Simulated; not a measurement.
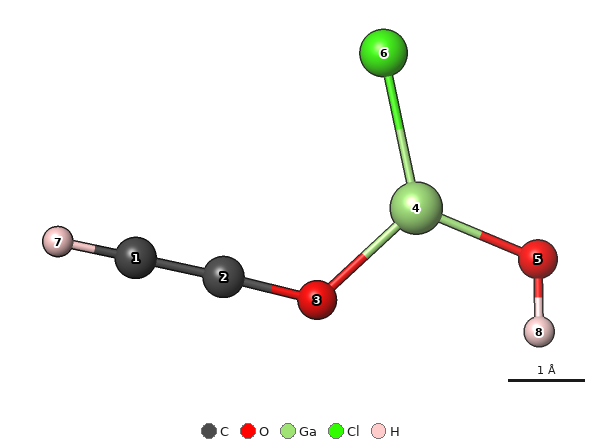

**Figure 1.** The structure as given in the input (ball-and-stick view, seen at a tilt; atoms are numbered from 1 in the order of the input). Sticks mark near contacts.

# C2H2ClGaO2: molecular dynamics

System: C2H2ClGaO2.
Method: RKS PBE-d4/6-31G*.

The geometry comes from this level: PBE0-D4/def2-TZVP. Figures and captions count atoms from 1; the log counts them from 0 in places.

## The input
```yaml
crystal:
  periodic: [false, false, false]
  atoms:
    - {symbol: C, position_ang: [1.330455, -1.148604, 1.866635]}
    - {symbol: C, position_ang: [0.857771, -0.871360, 0.798642]}
    - {symbol: O, position_ang: [0.367533, -0.600649, -0.361060]}
    - {symbol: Ga, position_ang: [-0.757660, 0.776042, -0.685495]}
    - {symbol: O, position_ang: [-1.283490, 0.928101, -2.356296]}
    - {symbol: Cl, position_ang: [-1.354502, 2.061999, 0.861120]}
    - {symbol: H, position_ang: [1.752144, -1.399307, 2.808589]}
    - {symbol: H, position_ang: [-0.912252, 0.253778, -2.932125]}
basis:
  gaussian: {orbitals: "6-31G*"}
hamiltonian: {xc: {name: PBE}, dispersion: d4}
md: {timestep: 1 fs, n_steps: 20, ensemble: nvt_nose_hoover, temperature: 500, initial_velocities: maxwell_boltzmann, seed: 467}
```

Run on 4 threads of Arm Neoverse V2, 23 GiB of memory available, shared host.

Launched with:
```bash
dft run in.yaml --threads 4 --pin off --events-out ev --progress --plain --max-ram 10444MiB
```

## Log
```
Functional definition: PBE
  name "PBE"
  cite "Perdew, Burke & Ernzerhof, Phys. Rev. Lett. 77, 3865 (1996) doi:10.1103/PhysRevLett.77.3865"
  parent pbe
  parameter kappa = 0.804
  parameter beta = 0.06672455060314922
  exchange = pbe_x(kappa = kappa, mu = beta*pi^2/3)
  correlation = pbe_c(beta = beta)
1299 factors; their error is unknown
mean field evaluation 1: about -71060.5089 eV, gradient 8.3e1 eV
mean field evaluation 2: about -70971.9103 eV, gradient 1.9e2 eV
mean field evaluation 4: about -71072.4972 eV, gradient 2.3e1 eV
mean field evaluation 8: about -71073.5224 eV, gradient 4.9e-1 eV
mean field evaluation 16: about -71073.4772 eV, gradient 2.9e-4 eV
mean field -71073.47719888 eV, -2611.9021117257 hartree, gradient 6.3e-5 eV, S^2 0.000000; 0 other end points of the search recorded, 0 dependent functions left out
the calculation of the forces begins
reference -71073.47724899 eV, -2611.9021135673 hartree; 39, 39 occupied and 79, 79 virtual orbitals, 1299 factors
md step     0: t =     0.00 fs  T =   500.0 K  F+E_penalty+E_count = -71073.68251366 eV  E_kin = 0.387780 eV  conserved = -71073.29473366 eV  (29 SCF iters)
these checks for a lower state are left out or cut short: starts, cluster_reference, orbital_swaps, neighbouring_geometries, increment
1299 factors; their error is unknown
mean field -71073.47068279 eV, -2611.9018722640 hartree, gradient 1.1e-5 eV, S^2 0.000000; 0 other end points of the search recorded, 0 dependent functions left out
[... from here on the field's lines of each further geometry are left out, up to the last ...]
md step     1: t =     1.00 fs  T =   493.6 K  F+E_penalty+E_count = -71073.67605499 eV  E_kin = 0.382802 eV  conserved = -71073.29325359 eV  (32 SCF iters, 3 dispersion substeps)
md step     2: t =     2.00 fs  T =   432.7 K  F+E_penalty+E_count = -71073.62355568 eV  E_kin = 0.335571 eV  conserved = -71073.28798665 eV  (32 SCF iters, 3 dispersion substeps)
md step     3: t =     3.00 fs  T =   406.7 K  F+E_penalty+E_count = -71073.60156446 eV  E_kin = 0.315388 eV  conserved = -71073.28618820 eV  (31 SCF iters, 3 dispersion substeps)
md step     4: t =     4.00 fs  T =   450.6 K  F+E_penalty+E_count = -71073.63857110 eV  E_kin = 0.349497 eV  conserved = -71073.28910764 eV  (32 SCF iters, 3 dispersion substeps)
md step     5: t =     5.00 fs  T =   510.3 K  F+E_penalty+E_count = -71073.68973202 eV  E_kin = 0.395745 eV  conserved = -71073.29405217 eV  (32 SCF iters, 3 dispersion substeps)
md step     6: t =     6.00 fs  T =   499.7 K  F+E_penalty+E_count = -71073.68211544 eV  E_kin = 0.387561 eV  conserved = -71073.29465222 eV  (32 SCF iters, 3 dispersion substeps)
md step     7: t =     7.00 fs  T =   419.3 K  F+E_penalty+E_count = -71073.61255687 eV  E_kin = 0.325219 eV  conserved = -71073.28746648 eV  (32 SCF iters, 3 dispersion substeps)
md step     8: t =     8.00 fs  T =   377.0 K  F+E_penalty+E_count = -71073.57832623 eV  E_kin = 0.292366 eV  conserved = -71073.28612426 eV  (32 SCF iters, 3 dispersion substeps)
md step     9: t =     9.00 fs  T =   393.9 K  F+E_penalty+E_count = -71073.59792900 eV  E_kin = 0.305512 eV  conserved = -71073.29263003 eV  (32 SCF iters, 3 dispersion substeps)
md step    10: t =    10.00 fs  T =   378.9 K  F+E_penalty+E_count = -71073.58617637 eV  E_kin = 0.293825 eV  conserved = -71073.29262632 eV  (32 SCF iters, 3 dispersion substeps)
md step    11: t =    11.00 fs  T =   319.8 K  F+E_penalty+E_count = -71073.53614464 eV  E_kin = 0.248061 eV  conserved = -71073.28842827 eV  (32 SCF iters, 3 dispersion substeps)
md step    12: t =    12.00 fs  T =   285.3 K  F+E_penalty+E_count = -71073.50712183 eV  E_kin = 0.221238 eV  conserved = -71073.28630564 eV  (31 SCF iters, 3 dispersion substeps)
md step    13: t =    13.00 fs  T =   314.8 K  F+E_penalty+E_count = -71073.53179425 eV  E_kin = 0.244175 eV  conserved = -71073.28813771 eV  (33 SCF iters, 3 dispersion substeps)
md step    14: t =    14.00 fs  T =   373.3 K  F+E_penalty+E_count = -71073.58163866 eV  E_kin = 0.289531 eV  conserved = -71073.29275654 eV  (32 SCF iters, 3 dispersion substeps)
md step    15: t =    15.00 fs  T =   380.4 K  F+E_penalty+E_count = -71073.58898874 eV  E_kin = 0.294989 eV  conserved = -71073.29480618 eV  (32 SCF iters, 3 dispersion substeps)
md step    16: t =    16.00 fs  T =   316.4 K  F+E_penalty+E_count = -71073.53286228 eV  E_kin = 0.245390 eV  conserved = -71073.28843852 eV  (32 SCF iters, 3 dispersion substeps)
md step    17: t =    17.00 fs  T =   285.4 K  F+E_penalty+E_count = -71073.50494956 eV  E_kin = 0.221323 eV  conserved = -71073.28474750 eV  (31 SCF iters, 3 dispersion substeps)
md step    18: t =    18.00 fs  T =   339.0 K  F+E_penalty+E_count = -71073.55325631 eV  E_kin = 0.262878 eV  conserved = -71073.29168118 eV  (30 SCF iters, 3 dispersion substeps)
md step    19: t =    19.00 fs  T =   378.6 K  F+E_penalty+E_count = -71073.58624216 eV  E_kin = 0.293616 eV  conserved = -71073.29415533 eV  (31 SCF iters, 3 dispersion substeps)
the calculation of the forces begins
reference -71073.35528094 eV, -2611.8976313240 hartree; 39, 39 occupied and 79, 79 virtual orbitals, 1299 factors
1299 factors; their error is unknown
mean field evaluation 192: about -71073.4002 eV, gradient 2.8e-1 eV
mean field -71073.35523051 eV, -2611.8976294707 hartree, gradient 1.3e-5 eV, S^2 0.000000; 1 other end points of the search recorded, 0 dependent functions left out
the calculation of the forces begins
reference -71073.35528094 eV, -2611.8976313240 hartree; 39, 39 occupied and 79, 79 virtual orbitals, 1299 factors
md step    20: t =    20.00 fs  T =   350.1 K  F+E_penalty+E_count = -71073.56041792 eV  E_kin = 0.271552 eV  conserved = -71073.29064094 eV  (30 SCF iters, 3 dispersion substeps)
```

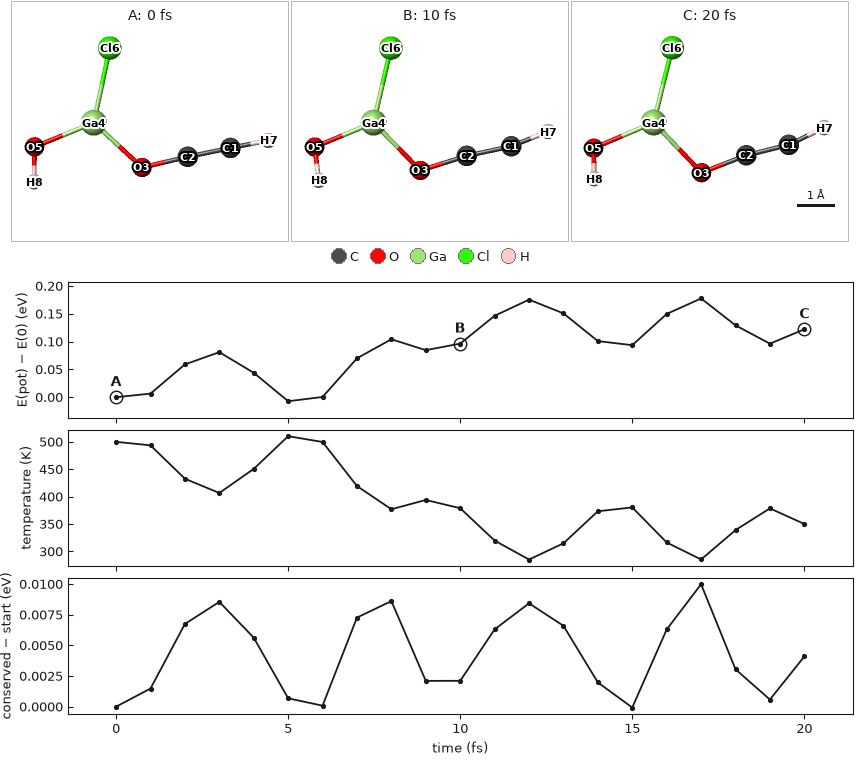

**Figure 2.** Frames of the molecular dynamics (ball-and-stick, seen at an oblique angle) above the curves, on which the letters mark them. The trajectory kept here has 21 frames over 20 fs. The temperature starts at 500 K, ranges from 285 to 510 K and averages 338 K over the second half. The potential energy ends 0.122 eV above its first value. The conserved quantity stays within 0.01 eV. After an unweighted best fit of the last frame on the first, the root-mean-square displacement is 0.20 Å, and H8 has moved furthest (0.33 Å).

```
Total energy: -71073.56046836 eV, -2611.9051718225 hartree
Atom 0 at     1.244347    -1.085058     1.893092 Å, force     0.435913    -0.077432     1.649036 eV/Å
Atom 1 at     0.855617    -0.796366     0.785923 Å, force    -0.442221    -0.038104    -1.670688 eV/Å
Atom 2 at     0.474359    -0.650630    -0.469171 Å, force    -0.568805     0.724491     0.531316 eV/Å
Atom 3 at    -0.796733     0.755961    -0.676815 Å, force     0.749474    -0.524330    -0.537423 eV/Å
Atom 4 at    -1.210655     0.964031    -2.419553 Å, force    -0.464707    -1.623103    -0.236544 eV/Å
Atom 5 at    -1.310368     2.059945     0.908407 Å, force    -0.048621     0.071225     0.154345 eV/Å
Atom 6 at     1.523581    -1.120103     2.933935 Å, force     0.023916    -0.106723    -0.253309 eV/Å
Atom 7 at    -1.333019     0.007975    -2.764620 Å, force     0.315051     1.573975     0.363266 eV/Å
Dipole moment:    -0.288355    -0.088112    -0.145020 e Å
```

## Trajectory as extended XYZ (Å, eV, eV/Å), 12 of the 21 frames kept, from step=0 to step=20
```
8
Properties=species:S:1:pos:R:3:forces:R:3 step=0 time_fs=0.0 energy=-71073.68251 temperature=500.0
C     1.3305   -1.1486    1.8666    0.7001  -0.4301   1.5213
C     0.8578   -0.8714    0.7986   -0.4649   0.3555  -0.7946
O     0.3675   -0.6006   -0.3611    0.0558  -0.3710  -0.9204
Ga   -0.7577    0.7760   -0.6855   -0.0387   0.0614   0.0324
O    -1.2835    0.9281   -2.3563   -0.6396   0.8023  -0.1221
Cl   -1.3545    2.0620    0.8611   -0.1645   0.3406   0.3836
H     1.7521   -1.3993    2.8086    0.1519  -0.0966   0.3203
H    -0.9123    0.2538   -2.9321    0.3998  -0.6621  -0.4206
8
Properties=species:S:1:pos:R:3:forces:R:3 step=2 time_fs=2.0 energy=-71073.62356 temperature=432.7
C     1.3222   -1.1439    1.8694    1.3660  -0.7960   3.1626
C     0.8617   -0.8643    0.8058   -1.2425   0.7773  -2.6266
O     0.3727   -0.6011   -0.3820    0.4762  -0.5802   0.1280
Ga   -0.7623    0.7741   -0.6856    0.0984  -0.0167   0.2909
O    -1.2738    0.9360   -2.3516    0.2228  -1.2693  -2.0217
Cl   -1.3495    2.0604    0.8641   -0.1638   0.3487   0.3978
H     1.7306   -1.3657    2.8512   -0.1940   0.0845  -0.5339
H    -0.9347    0.1557   -2.9305   -0.5631   1.4517   1.2029
8
Properties=species:S:1:pos:R:3:forces:R:3 step=4 time_fs=4.0 energy=-71073.63857 temperature=450.6
C     1.3181   -1.1416    1.8816    0.7469  -0.3957   1.8406
C     0.8618   -0.8549    0.8050   -0.9309   0.5327  -2.0022
O     0.3789   -0.6030   -0.4027    0.6689  -0.6453   0.7247
Ga   -0.7668    0.7721   -0.6856    0.1603  -0.0086   0.4555
O    -1.2637    0.9412   -2.3514    0.1111  -1.4617  -2.0629
Cl   -1.3446    2.0592    0.8674   -0.1537   0.3360   0.3966
H     1.7027   -1.3296    2.8760   -0.1157   0.0228  -0.4151
H    -0.9760    0.1083   -2.8872   -0.4870   1.6199   1.0628
8
Properties=species:S:1:pos:R:3:forces:R:3 step=5 time_fs=5.0 energy=-71073.68973 temperature=510.3
C     1.3172   -1.1411    1.8904    0.1021  -0.0061   0.3099
C     0.8606   -0.8494    0.8019   -0.4955   0.2330  -1.0158
O     0.3826   -0.6045   -0.4124    0.6906  -0.6309   0.8751
Ga   -0.7690    0.7711   -0.6855    0.1693   0.0293   0.5015
O    -1.2585    0.9424   -2.3533   -0.1791  -0.7211  -1.4672
Cl   -1.3422    2.0587    0.8693   -0.1454   0.3220   0.3896
H     1.6866   -1.3109    2.8815    0.0481  -0.0599  -0.0103
H    -1.0044    0.1088   -2.8490   -0.1902   0.8335   0.4172
8
Properties=species:S:1:pos:R:3:forces:R:3 step=7 time_fs=7.0 energy=-71073.61256 temperature=419.3
C     1.3150   -1.1397    1.9074   -1.0061   0.6616  -2.4515
C     0.8575   -0.8383    0.7943    0.3559  -0.3626   0.9794
O     0.3913   -0.6087   -0.4303    0.6451  -0.5419   1.0229
Ga   -0.7734    0.7691   -0.6850    0.1980   0.1137   0.5518
O    -1.2486    0.9443   -2.3591   -0.8077   1.8796   0.1631
Cl   -1.3376    2.0580    0.8733   -0.1270   0.2886   0.3710
H     1.6575   -1.2759    2.8962    0.2795  -0.1508   0.6276
H    -1.0629    0.1205   -2.7694    0.4623  -1.8881  -1.2644
8
Properties=species:S:1:pos:R:3:forces:R:3 step=9 time_fs=9.0 energy=-71073.59793 temperature=393.9
C     1.3097   -1.1363    1.9171   -1.1821   0.8462  -2.8259
C     0.8553   -0.8282    0.7895    0.7274  -0.6609   1.8602
O     0.4015   -0.6141   -0.4458    0.5592  -0.4146   1.1586
Ga   -0.7777    0.7672   -0.6843    0.2905   0.0986   0.5557
O    -1.2405    0.9501   -2.3649   -0.5057   0.7413  -0.3429
Cl   -1.3331    2.0577    0.8777   -0.1137   0.2628   0.3613
H     1.6377   -1.2461    2.9315    0.0671  -0.0594   0.0030
H    -1.1067    0.0713   -2.7315    0.1572  -0.8139  -0.7700
8
Properties=species:S:1:pos:R:3:forces:R:3 step=11 time_fs=11.0 energy=-71073.53615 temperature=319.8
C     1.3008   -1.1302    1.9180   -0.7771   0.7169  -1.6146
C     0.8554   -0.8202    0.7904    0.5592  -0.6183   1.3841
O     0.4131   -0.6206   -0.4584    0.4734  -0.2642   1.3863
Ga   -0.7819    0.7653   -0.6833    0.4191  -0.0164   0.4762
O    -1.2337    0.9574   -2.3716   -0.2324  -1.8586  -1.2762
Cl   -1.3287    2.0576    0.8825   -0.1059   0.2417   0.3517
H     1.6204   -1.2187    2.9661   -0.2200   0.0196  -0.9517
H    -1.1441   -0.0062   -2.7224   -0.1164   1.7793   0.2441
8
Properties=species:S:1:pos:R:3:forces:R:3 step=13 time_fs=13.0 energy=-71073.53179 temperature=314.8
C     1.2894   -1.1219    1.9137   -0.3613   0.4871  -0.4969
C     0.8573   -0.8141    0.7956    0.0558  -0.3563  -0.0024
O     0.4258   -0.6277   -0.4677    0.3716  -0.0850   1.6397
Ga   -0.7858    0.7634   -0.6820    0.5446  -0.1276   0.3247
O    -1.2275    0.9607   -2.3812   -0.2859  -2.0845  -1.0713
Cl   -1.3245    2.0578    0.8877   -0.0984   0.2138   0.3263
H     1.5954   -1.1908    2.9667   -0.1932  -0.0188  -0.9419
H    -1.1850   -0.0217   -2.7066   -0.0331   1.9715   0.2218
8
Properties=species:S:1:pos:R:3:forces:R:3 step=15 time_fs=15.0 energy=-71073.58899 temperature=380.4
C     1.2768   -1.1120    1.9076   -0.1574   0.2479  -0.1622
C     0.8593   -0.8092    0.8007   -0.4978  -0.0436  -1.5857
O     0.4394   -0.6350   -0.4730    0.2157   0.1255   1.7614
Ga   -0.7894    0.7615   -0.6805    0.6541  -0.2037   0.1234
O    -1.2219    0.9593   -2.3933   -0.3114   0.2312   0.0703
Cl   -1.3204    2.0582    0.8933   -0.0879   0.1756   0.2823
H     1.5639   -1.1639    2.9342    0.1450  -0.1228   0.1757
H    -1.2272    0.0320   -2.6844    0.0397  -0.4103  -0.6653
8
Properties=species:S:1:pos:R:3:forces:R:3 step=16 time_fs=16.0 energy=-71073.53286 temperature=316.4
C     1.2703   -1.1067    1.9043   -0.0985   0.1358  -0.1315
C     0.8598   -0.8068    0.8017   -0.7050   0.0793  -2.2111
O     0.4464   -0.6385   -0.4741    0.1072   0.2408   1.7216
Ga   -0.7911    0.7605   -0.6797    0.6995  -0.2480   0.0031
O    -1.2194    0.9584   -2.3994   -0.2257   1.7943   0.7407
Cl   -1.3183    2.0585    0.8962   -0.0814   0.1546   0.2562
H     1.5493   -1.1519    2.9172    0.3255  -0.1655   0.8105
H    -1.2478    0.0602   -2.6803   -0.0215  -1.9914  -1.1895
8
Properties=species:S:1:pos:R:3:forces:R:3 step=18 time_fs=18.0 energy=-71073.55326 temperature=339.0
C     1.2570   -1.0958    1.8977    0.1729  -0.0554   0.6230
C     0.8590   -0.8018    0.7980   -0.8342   0.1701  -2.6950
O     0.4606   -0.6452   -0.4732   -0.1814   0.4812   1.3552
Ga   -0.7941    0.7583   -0.6782    0.7555  -0.3872  -0.2675
O    -1.2148    0.9600   -2.4103   -0.1677   1.0844   0.6952
Cl   -1.3143    2.0591    0.9022   -0.0669   0.1142   0.2063
H     1.5301   -1.1328    2.9096    0.3544  -0.1726   0.9278
H    -1.2903    0.0555   -2.7073   -0.0325  -1.2348  -0.8449
8
Properties=species:S:1:pos:R:3:forces:R:3 step=20 time_fs=20.0 energy=-71073.56042 temperature=350.1
C     1.2443   -1.0851    1.8931    0.4359  -0.0774   1.6490
C     0.8556   -0.7964    0.7859   -0.4422  -0.0381  -1.6707
O     0.4744   -0.6506   -0.4692   -0.5688   0.7245   0.5313
Ga   -0.7967    0.7560   -0.6768    0.7495  -0.5243  -0.5374
O    -1.2107    0.9640   -2.4196   -0.4647  -1.6231  -0.2365
Cl   -1.3104    2.0599    0.9084   -0.0486   0.0712   0.1543
H     1.5236   -1.1201    2.9339    0.0239  -0.1067  -0.2533
H    -1.3330    0.0080   -2.7646    0.3151   1.5740   0.3633
```

## Results in brief

| quantity | value |
| --- | --- |
| outcome | finished |
| mean temperature over the second half | 338 K |
| trajectory | 20 steps, 20 fs |
| ensemble | nvt_nose_hoover |
| temperature in the input | 500 K |
| time step | 1 fs |
| potential energy (last step) | −71073.5605 eV |
| mean-field energy (last step) | −71073.3553 eV |
| dispersion energy (last step) | −0.2052 eV |
| SCF solution under orbital rotations (last step) | stable |
| largest force (length of the vector) (last step) | 1.729 eV/Å |
| dipole moment (last step) | 1.61 D |
| wall time | 30 s (CPU time 1.9 min) |
| peak memory | 0.17 GiB |

## Notes

So short a trajectory is not equilibrated. The temperature stays far from the 500 K of the thermostat over the second half: the run isn't equilibrated.
